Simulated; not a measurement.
Geometry relaxation, with input and output: ScAlSi

ScAlSi (P-6m2, 3 atoms in the cell), computed with DFT PBE, scalar-relativistic, plane waves, PAW, no spin polarisation.

The structure derives from a Materials Project entry. It belongs to a series of runs on one base structure; here: Eu -> Sc on all its sites, cell and atoms relaxed. Figures and captions count atoms from 1; the log counts them from 0 in places.

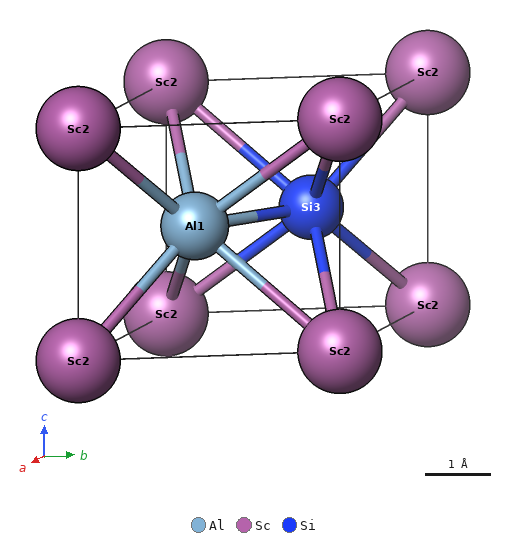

Fig. 1: The input geometry (ball-and-stick view of the cell of the calculation, seen slightly off an axis; atoms are numbered from 1 in the order of the input). An atom can appear more than once, as a periodic image. Near neighbours in the periodic cell (some may lie outside the picture): Al has 6 Sc at 3.00 Å and 3 Si at 2.38 Å; Sc has 6 Al at 3.00 Å and 6 Si at 3.00 Å; Si has 3 Al at 2.38 Å and 6 Sc at 3.00 Å.

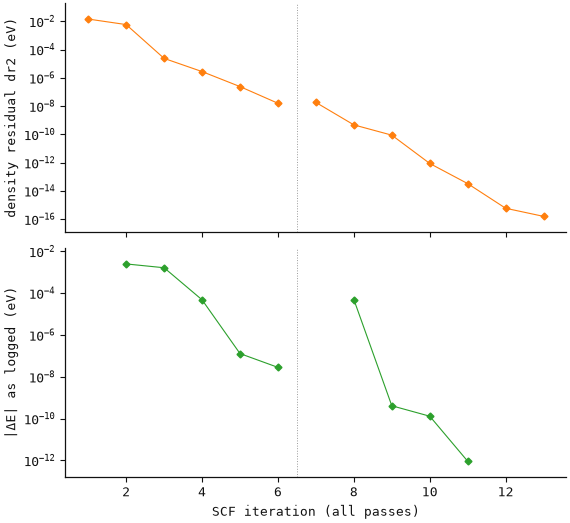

Fig. 2: Convergence of the self-consistent field: density residual dr2 and size of the energy change against the SCF iteration. The dotted lines part the SCF passes of the relaxation: geometry steps, rejected trials and re-solves on a re-selected basis. The passes take 6 and 7 iterations.

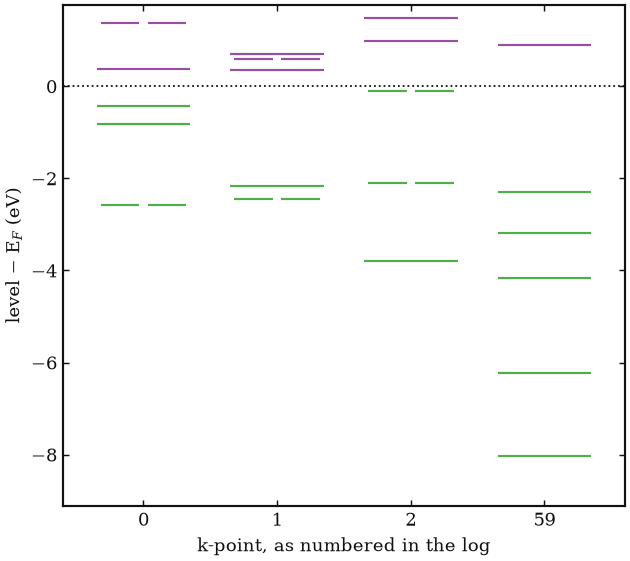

Fig. 3: Kohn–Sham levels near the Fermi level (dotted) at the few k-points that the log prints; levels within 0.02 eV of each other stand side by side. The system is metallic on the full mesh.

The input that produced these results follows, with the program's output.

### The input
```yaml
crystal:
  lattice:
    - [4.1189353664, -2.8e-09, 0.0]
    - [-2.0594676807, 3.5671026653, 0.0]
    - [0.0, 0.0, 3.6528435204]
  atoms:
    - { symbol: Al, position: [0.6666666667, 0.3333333333, 0.5] }
    - { symbol: Sc, position: [0.0, 0.0, 0.0] }
    - { symbol: Si, position: [0.3333333333, 0.6666666667, 0.5] }
basis:
  ecutwfc: 420
kpoints:
  mp_grid: { grid: [9, 9, 8] }
hamiltonian:
  xc: pbe
scf:
  occupations: { method: gaussian, width: 0.05 }
output:
  forces: true
  stress: true
  eigenvalues: true
relax:
  adjacent_minimum: "off"
  f_tol: 0.01
  max_steps: 50
  cell: { stress_tol: 0.1 }
```

Launched with:
```bash
dft run input.yaml --threads 8 --pin off --max-ram 14336MiB --backend cpu --events-out ev --progress --plain --runs-dir out
```

### Output
```
Engine: dft, aarch64-unknown-linux-gnu
Pseudopotentials: kind: paw
Pseudopotential: Al, paw, valence charge 3, recommended cutoff 420 eV (normal), Al.paw
Pseudopotential: Sc, paw, valence charge 11, recommended cutoff 420 eV (normal), Sc.paw
Pseudopotential: Si, paw, valence charge 4, recommended cutoff 420 eV (normal), Si.paw
Functional definition: PBE
  parameter kappa = 0.804
  parameter beta = 0.06672455060314922
  exchange = pbe_x(kappa = kappa, mu = beta*pi^2/3)
  correlation = pbe_c(beta = beta)
Crystal: 3 atoms, lattice volume = 53.670 Å³
Basis set: ecut = 420 eV, 1021 PW (Γ), exchange–correlation on 60×60×50 points (8 copies of the dense FFT grid, shifted against one another)
Bands: 13, of which v1, the nominal top of the filled ones, is band 9 counted from 1 (8 counted from 0)
Symmetry: 12 space group operations
Space group: P-6m2 (ITA 187), of the structure as read, at distance tolerance 3.8e-5 Å
k-points: 60 of 648 (time reversal used)
Non-local potential: Al, projectors of the file, l = 0: 2, l = 1: 2, l = 2: 1
Non-local potential: Sc, projectors of the file, l = 0: 3, l = 1: 2, l = 2: 3, l = 3: 1
Non-local potential: Si, projectors of the file, l = 0: 2, l = 1: 2, l = 2: 2
PAW form: soft (Blöchl's): semilocal exchange-correlation on the pseudo side does not see the compensation charge
PAW one-centre angular grid: Al, 110 points (default); XC on 64 Gauss nodes
PAW one-centre angular grid: Sc, 590 points (default); XC on 64 Gauss nodes
PAW one-centre angular grid: Si, 110 points (default); XC on 64 Gauss nodes
Initial density: superposition of atomic densities (neutral atoms: chi_scale 0, normalization atom), corrected by the library's trained network
Initial wavefunctions: pseudopotential atomic-orbital guess
Functional: x = pbe(κ = 0.804, μ = 0.2195149727645171), c = pbe(β = 0.06672455060314922)
SCF iter   1: F=—  HF=-3310.487206 eV  |F-HF|=—  |Δ(HF+E_count)|=         —  Δρ=3.64e-3  dr2=1.45e-2  ethr=1.77e-3  ⟨swp⟩=5.2  Hψ=4536  notcnv=0
preconditioner: auto → none  [metal: Δε(μ)=0.040 eV  Ē_g=6.093 eV  σ=0.050 eV  W_gap=0.43  n_scr=8 (ndim 8)  ℏωp=16.0 eV  f_vac=0.000  D(μ)=1.19/eV (n_scr^D=8)  sad-step TF]
SCF iter   2: F=—  HF=-3310.484701 eV  |F-HF|=—  |Δ(HF+E_count)|=   2.51e-3  Δρ=2.22e-3  dr2=5.88e-3  ethr=8.04e-5  ⟨swp⟩=1.6  Hψ=1303  notcnv=0
SCF iter   3: F=—  HF=-3310.483054 eV  |F-HF|=—  |Δ(HF+E_count)|=   1.65e-3  Δρ=1.84e-4  dr2=2.38e-5  ethr=3.27e-5  ⟨swp⟩=2.0  Hψ=1139  notcnv=0
SCF iter   4: F=—  HF=-3310.483006 eV  |F-HF|=—  |Δ(HF+E_count)|=   4.81e-5  Δρ=6.79e-5  dr2=2.78e-6  ethr=1.32e-7  ⟨swp⟩=2.2  Hψ=1250  notcnv=0
SCF iter   5: F=—  HF=-3310.483006 eV  |F-HF|=—  |Δ(HF+E_count)|=   1.29e-7  Δρ=2.25e-5  dr2=2.41e-7  ethr=1.55e-8  ⟨swp⟩=2.4  Hψ=1046  notcnv=0
SCF iter   6: F=-3310.483006 eV  HF=-3310.483006 eV  |F-HF|=1.10e-8  |Δ(HF+E_count)|=   2.82e-8  Δρ=4.69e-6  dr2=1.59e-8  ethr=5.56e-10  ⟨swp⟩=5.2  Hψ=3482  notcnv=0
SCF 1 converged in 6 iterations: F = -3310.483006 eV  dr2 = 1.59e-8
  greatest PAW one-centre occupation: 0.998 electrons in one spin orbital (limit 2), on the Sc atom at site 1 (counted from 0), in its partial waves of l = 0
relax step   1: F+E_penalty+E_count = -3310.48300602 eV  Δ(F+E_penalty+E_count) = +0.000e0 eV  max|allowed force component| = 1.696e-17 eV/Å  Δτ_max = 0.0000 Å  P = -0.004 GPa  Ω = 53.670 Å³  (6 SCF iters, dr2 threshold 1.00e-7 eV, accepted)
Initial density: handed on by an earlier stage of this run
Initial wavefunctions: pseudopotential atomic-orbital guess (no wavefunctions were taken with the density)
iter 1 solved again at ethr=1.13e-8 eV; its pass at ethr=3.10e-3 eV (dr2=2.04e-6 eV) is discarded
SCF iter   1: F=—  HF=-3310.483056 eV  |F-HF|=—  |Δ(HF+E_count)|=         —  Δρ=5.12e-6  dr2=1.82e-8  ethr=1.13e-8  ⟨swp⟩=3.0  Hψ=6933  notcnv=0
preconditioner: auto → none  [insulator: Δε(μ)=0.053 eV  Ē_g=6.140 eV  σ=0.050 eV  W_gap=0.52  n_scr=8 (ndim 8)  ℏωp=16.0 eV  f_vac=0.000  D(μ)=0.99/eV (n_scr^D=8)  ε∞_Penn≈7.8]
SCF iter   2: F=—  HF=-3310.483006 eV  |F-HF|=—  |Δ(HF+E_count)|=   4.95e-5  Δρ=1.39e-6  dr2=4.71e-10  ethr=1.01e-10  ⟨swp⟩=2.0  Hψ=1212  notcnv=0
iter 3 did not close the SCF: its close was put off for the readings that it lacked (scf_convergence_deferred on its scf_iter line)
SCF iter   3: F=-3310.483006 eV  HF=-3310.483006 eV  |F-HF|=1.25e-10  |Δ(HF+E_count)|=  4.11e-10  Δρ=6.31e-7  dr2=8.83e-11  ethr=2.61e-12  ⟨swp⟩=1.9  Hψ=924  notcnv=0
iter 4 did not close the SCF: its close was put off for the readings that it lacked (scf_convergence_deferred on its scf_iter line)
SCF iter   4: F=-3310.483006 eV  HF=-3310.483006 eV  |F-HF|=9.09e-13  |Δ(HF+E_count)|=  1.30e-10  Δρ=4.98e-8  dr2=8.76e-13  ethr=1.00e-12  ⟨swp⟩=1.8  Hψ=959  notcnv=0
iter 5 did not close the SCF: its close was put off for the readings that it lacked (scf_convergence_deferred on its scf_iter line)
SCF iter   5: F=-3310.483006 eV  HF=-3310.483006 eV  |F-HF|=0.00e0  |Δ(HF+E_count)|=  9.09e-13  Δρ=6.25e-9  dr2=3.28e-14  ethr=1.00e-12  ⟨swp⟩=1.0  Hψ=780  notcnv=0
iter 6 did not close the SCF: its close was put off for the readings that it lacked (scf_convergence_deferred on its scf_iter line)
SCF iter   6: F=-3310.483006 eV  HF=-3310.483006 eV  |F-HF|=9.09e-13  |Δ(HF+E_count)|=    0.00e0  Δρ=1.34e-9  dr2=5.92e-16  ethr=1.00e-12  ⟨swp⟩=1.0  Hψ=780  notcnv=0
SCF iter   7: F=-3310.483006 eV  HF=-3310.483006 eV  |F-HF|=0.00e0  |Δ(HF+E_count)|=    0.00e0  Δρ=5.00e-10  dr2=1.58e-16  ethr=1.00e-12  ⟨swp⟩=1.0  Hψ=1800  notcnv=0
SCF 2 converged in 7 iterations: F = -3310.483006 eV  dr2 = 1.58e-16
relax step   2: F+E_penalty+E_count = -3310.48300603 eV  Δ(F+E_penalty+E_count) = -8.305e-9 eV  max|allowed force component| = 1.850e-17 eV/Å  Δτ_max = 0.0000 Å  P = -0.004 GPa  Ω = 53.670 Å³  stress off target by 3.33e-2 GPa  SCF on the basis re-selected at this cell (its energy is not comparable with the rows above)  (7 SCF iters)
basis re-selected at this cell: Δ(F+E_penalty+E_count) = -8.305e-9 eV, ΔP = +0.000 GPa vs the last step (what re-selecting the basis moved, of the pressure what is left beyond the Pulay correction that the steps carried, after the strain that the cell walked since its last selection, with what the two solves' SCF thresholds leave and, on support functions, any second-order correction that the steps lacked; it is no measure of the basis error at this ecutwfc). This SCF's stress stands 3.33e-2 GPa from its target on what of the cell is left free (relax.cell.stress_tol is 1.00e-1 GPa) and its largest allowed force component is 1.85e-17 eV/Å (relax.f_tol is 1.00e-2 eV/Å): within both
SCF converged after 7 iterations
Free energy (F): -3310.483006 eV
Harris-Foulkes:  -3310.483006 eV  (|F-HF|=0.00e0)
Internal energy: -3310.481772 eV  (E = F + TS)
E sigma→0 (E₀):  -3310.482389 eV
Entropy (-TS):   -0.001234 eV (-0.411 meV/atom)
Fermi energy:    9.703576 eV
--- Per-component energies (eV) ---
  E_band       = -138.508829
  E_kinetic    = 327.083695
  E_local      = -944.094605  (includes V_loc(G=0)·N_el)
  E_nonlocal   = 119.333878
  E_hartree    = 344.547906
  E_xc         = -200.815062
  E_vxc        = -206.983229  (∫ρ·V_xc dr)
  E_paw        = -1936.230218  (= ΣΔE_a)
  E_vpaw       = -122.944394  (= ΣTr[D̂ρ^β])
  E_aug_tail   = 0.000015  (compensation charges beyond the density's cutoff)
  E_ewald      = -1020.307380
  E_smearing   = -0.001234  (= −TS)
  E_closure    = 0.000000  (closes the sum)
  Σ components = -3310.483006   (vs F -3310.483006, Δ=0.00e0)
--- Forces (eV/Å), atoms counted from 1 ---
  atom   1  Al    -0.00000000     0.00000000     0.00000000
  atom   2  Sc    -0.00000000    -0.00000000     0.00000000
  atom   3  Si    -0.00000000    -0.00000000     0.00000000
  max |Σ_I F_I| component: 5.55e-17 eV/Å
--- Stress (GPa, compression-positive) ---
        0.010256      -0.000000      -0.000000
       -0.000000       0.010256      -0.000000
       -0.000000      -0.000000      -0.033282
  P = ⅓ Tr σ = -0.0043 GPa (-0.043 kbar)
--- Band table (eV; the first three rows and the last of 60) ---
  k-point 0: bands = ["-39.9758", "-18.6173", "-18.6173", "-18.5941", "-1.3419", "7.1345", "7.1345", "8.8808", "9.2788", "10.0763", "11.0878", "11.0878", "11.5209"]
  k-point 1: bands = ["-39.9751", "-18.6161", "-18.6161", "-18.6066", "-1.1985", "7.2590", "7.2590", "7.5278", "10.0646", "10.3013", "10.3013", "10.4055", "12.3865"]
  k-point 2: bands = ["-39.9732", "-18.6366", "-18.6130", "-18.6130", "-0.8024", "5.9072", "7.6106", "7.6106", "9.5954", "9.5954", "10.6959", "11.1956", "11.8337"]
  k-point 59: bands = ["-39.9686", "-18.6691", "-18.6311", "-18.6308", "1.6685", "3.4698", "5.5295", "6.5258", "7.4004", "10.5957", "11.8285", "12.3888", "12.4419"]
--- Relaxed structure (1 steps of the walk, 1 accepted, 1 SCFs on fresh bases) ---
  F+E_penalty+E_count = -3310.48300603 eV   max|allowed force component| = 1.850e-17 eV/Å   (the final SCF, on the basis selected at the relaxed cell)
  cell:  # Å, volume = 53.6700 Å³
    - [4.118935366429696, -2.843375572910743e-9, 0.0]
    - [-2.0594676807524124, 3.56710266529597, 0.0]
    - [0.0, 0.0, 3.6528435204]
  atoms:
    - { symbol: Al, position: [0.6666666666666667, 0.3333333333333334, 0.5] }
    - { symbol: Sc, position: [0.0, 0.0, 0.0] }
    - { symbol: Si, position: [0.3333333333333333, 0.6666666666666667, 0.5] }
```

### Trajectory as extended XYZ (Å, eV, eV/Å), 2 frames, from step=1 to step=2
```
3
Lattice="4.1189 0.0000 0.0000 -2.0595 3.5671 0.0000 0.0000 0.0000 3.6528" Properties=species:S:1:pos:R:3:forces:R:3 step=1 energy=-3310.48301 pressure_GPa=-0.00
Al    2.0595    1.1890    1.8264    0.0000   0.0000   0.0000
Sc    0.0000    0.0000    0.0000    0.0000   0.0000   0.0000
Si    0.0000    2.3781    1.8264    0.0000   0.0000   0.0000
3
Lattice="4.1189 0.0000 0.0000 -2.0595 3.5671 0.0000 0.0000 0.0000 3.6528" Properties=species:S:1:pos:R:3:forces:R:3 step=2 energy=-3310.48301 pressure_GPa=-0.00
Al    2.0595    1.1890    1.8264    0.0000   0.0000   0.0000
Sc    0.0000    0.0000    0.0000    0.0000   0.0000   0.0000
Si    0.0000    2.3781    1.8264    0.0000   0.0000   0.0000
```

### Results in brief

```csv
quantity,value
outcome,converged
space group (tolerance 0.01 Å),P-6m2 (187)
electrons treated,18
free energy,−3310.4830 eV
Fermi energy,9.704 eV
gap on the k-point mesh,none (metallic)
pressure,0.00 GPa
final volume,53.67 Å³
largest force (length of the vector) at the end,under 0.001 eV/Å
final cell,"a = 4.119 Å, b = 4.119 Å, c = 3.653 Å, α = 90.00°, β = 90.00°, γ = 120.00°"
hardware,"8 threads of Arm Neoverse V2, 24 GiB of memory available, shared host"
wall time,1.5 s (CPU time 9.5 s)
peak memory,0.45 GiB
```
